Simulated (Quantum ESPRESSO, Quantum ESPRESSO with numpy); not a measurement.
# LiBr: polar coupling, polarons and model mobilities, part 2 of 2

Wanted: Fröhlich constants, polaron energies and a first estimate of mobilities in LiBr.

Quantum ESPRESSO 7.5; DFT LDA, scalar-relativistic, plane waves, PseudoDojo norm-conserving pseudopotentials.

So far, mean eps_0 (ions relaxed, fixed cell): step 6 (dynmat.x) 21.0.

### Step 8. Models fed with these numbers (continued)

Isotropic Froehlich model, one effective LO mode; binding, v, w, mass and radius near 0 K, while the mobility takes v and w at 300 K. Polarons, by row:

| carrier | Froehlich alpha | alpha hw (meV) | Feynman binding energy (meV) | v | w | model mass v²/w² (band masses) | radius (Å) | Hellwarth mobility at 300 K (cm²/Vs) |
| --- | --- | --- | --- | --- | --- | --- | --- | --- |
| electron | 2.59 | 100 | 104 | 3.3 | 2.57 | 1.64 | 26.1 | 24.7 |
| hole | 6.3 | 244 | 277 | 5 | 1.73 | 8.33 | 5.8 | 1.09 |

300 K, model. The mobility, electron, mobility by carriers:

| carriers (cm^-3) | mobility, electron, mobility (cm²/Vs) |
| --- | --- |
| 1.0e15 | 55.3 |
| 1.0e16 | 55.2 |
| 1.0e17 | 54.5 |
| 1.0e18 | 51 |
| 1.0e19 | 44.1 |
| 1.0e20 | 63.4 |

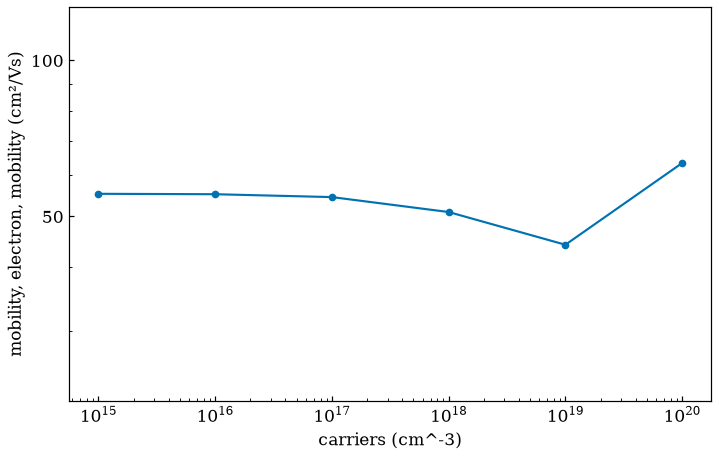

Mobility, electron, mobility, plotted against carriers.

Models at n = N_ionised = 1e16 cm^-3; no intervalley or optical deformation scattering. Electron mobility against temperature; values in cm²/Vs:

| temperature (K) | Hellwarth polaron | acoustic | polar optical | impurity | total |
| --- | --- | --- | --- | --- | --- |
| 100 | 242 | 23000 | 1730 | 42300 | 1460 |
| 150 | 73.5 | 12500 | 337 | 68300 | 321 |
| 200 | 41.9 | 8130 | 139 | 96800 | 136 |
| 300 | 24.7 | 4430 | 56.1 | 1.6e5 | 55.2 |
| 400 | 19.2 | 2880 | 36.2 | 2.3e5 | 35.7 |
| 500 | 16.5 | 2060 | 28.3 | 3.1e5 | 27.8 |
| 700 | 13.7 | 1240 | 21.5 | 4.7e5 | 21.1 |

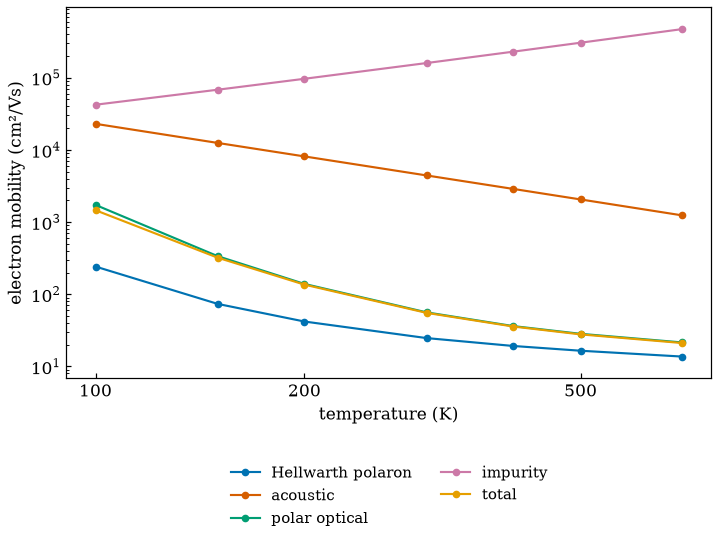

Electron mobility against temperature.

Models at n = N_ionised = 1e16 cm^-3; no intervalley or optical deformation scattering. Table of hole mobility, Hellwarth polaron by temperature:

| temperature (K) | hole mobility, Hellwarth polaron (cm²/Vs) |
| --- | --- |
| 100 | 13.5 |
| 150 | 3.64 |
| 200 | 1.9 |
| 300 | 1.09 |
| 400 | 0.918 |
| 500 | 0.863 |
| 700 | 0.831 |

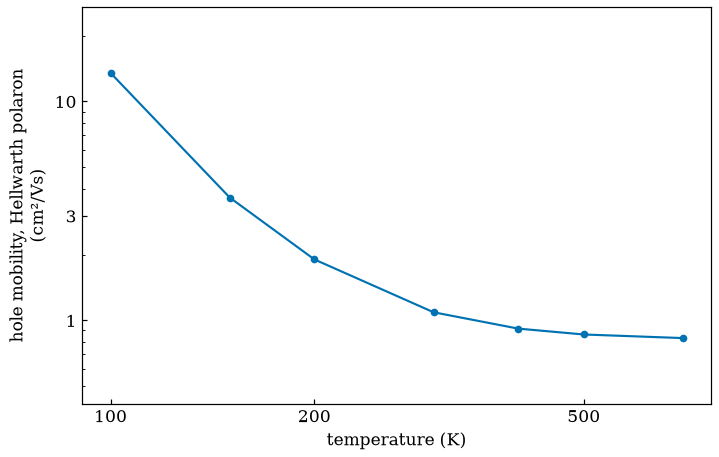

Hole mobility, Hellwarth polaron against temperature.

Formulas: α = (e²/4πε₀ħ)(1/ε∞ − 1/ε₀)√(m/2ħω) with the density-of-states mass of one valley; Feynman's variational v and w at temperature (Ōsaka), with Hellwarth's mobility on the conductivity mass; acoustic rate ∝ D² kT g(E)/C; Brooks–Herring impurities; elastic rates added at each energy, and the polar term solved with its in-scattering on Rode's ladder of energies E ± ħω; hydrogenic level 13.6 eV · m/ε₀² on the conductivity mass.

The models took:

| Item | Value |
| --- | --- |
| masses from | DFT LDA, scalar-relativistic, plane waves, PseudoDojo norm-conserving pseudopotentials  |
| coupling from | DFT LDA, scalar-relativistic, plane waves, PseudoDojo norm-conserving pseudopotentials  |
| ε∞ | 3.504  |
| ε static | 21.03  |
| LO energy | 38.68 meV, effective (Hellwarth-Biaggio B) |
| longitudinal modulus | 40.3 GPa |
| potential reference | deepest semicore band  |
| electron DOS mass | 0.337 m_e, one valley and band |
| electron conductivity mass | 0.337 m_e |
| electron valleys or bands | 1  |
| electron deformation potential | 2.91 eV (0.5 at least) |
| hole DOS mass | 2 m_e, one valley and band |
| hole conductivity mass | 1.05 m_e |
| hole valleys or bands | 12  |

### Step 9. What came out

* electron polaron: α = 2.59, binding 104 meV, Hellwarth mobility (polar modes) 24.7 cm²/Vs at 300 K
* hole polaron: α = 6.3, binding 277 meV, Hellwarth mobility (polar modes) 1.09 cm²/Vs at 300 K
* electron mobility, model, 300 K, 1e17 cm⁻³: 54.5 cm²/Vs
* electron hydrogenic level: 10.4 meV, effective-mass donor or acceptor, conductivity mass and static constant
* electron bohr radius: 33 Å
* hole hydrogenic level: 32.4 meV, effective-mass donor or acceptor, conductivity mass and static constant
* hole bohr radius: 10.6 Å
* Wannier exciton binding: 283, 7.85 meV, with eps_inf and with eps_static

The electron couples with intermediate strength, and forms a large polaron of raised mass. The hole couples strongly (α over 6): the continuum model fails near the lattice spacing, and a small polaron is likely. No relaxation-time mobility is given for the hole: its polar coupling is too strong for a scattering picture. The continuum model cannot tell whether a carrier traps itself on a few atoms, as holes do in many halides and oxides. Two models stand side by side: the polaron model dresses the carrier and counts polar modes alone, while the relaxation-time model keeps the bare mass and adds acoustic and impurity scattering, so their mobilities need not agree. Hellwarth's formula also reads low where kT is well under the phonon energy, by about 3kT/2ħω. For electrons at 300 K and 1e16 cm⁻³ the polar optical scattering limits the model's mobility. These are closed-form models on parabolic, isotropic bands, good for trends. They leave out intervalley, optical deformation and piezoelectric scattering, so where polar coupling is weak the mobilities can be several times too high, for holes up to ten times. Semilocal functionals usually give gaps that are too small, and light masses that are too light along with them. Spin–orbit coupling is left out, which can shift and split bands of the heavier elements.

Wall times in the study that this comes from, which may hold more runs than are used here (LDA, LiBr, 2 atoms, cutoff 74 Ry), on shared hosts:

| program | run | k-mesh | hardware | runs | wall time |
| --- | --- | --- | --- | --- | --- |
| Quantum ESPRESSO's pw.x | SCF | 8×8×8 | 4 MPI ranks of Intel Xeon Platinum 8259CL at 2.50GHz (Skylake/Cascade Lake) | 1 | 5 s |
| Quantum ESPRESSO's pw.x | bands at fixed density | – | 4 MPI ranks of Intel Xeon Platinum 8259CL at 2.50GHz (Skylake/Cascade Lake) | 1 | 26 s |
| Quantum ESPRESSO's ph.x | phonons by linear response | 8×8×8 | 4 MPI ranks of Intel Xeon Platinum 8259CL at 2.50GHz (Skylake/Cascade Lake) | 1 | 61 s |
| Quantum ESPRESSO's dynmat.x | zone-centre modes, IR and Raman | 8×8×8 | 1 thread of Intel Xeon Platinum 8259CL at 2.50GHz (Skylake/Cascade Lake) | 2 | 0.6 s each |

Each time is that of one step. Some steps read the files of earlier runs, which need not all be listed here.

[Hosts, paths, dates, database ids (printed as entryN), source tags and the programs' standing remarks are cut or masked in the printed files.]
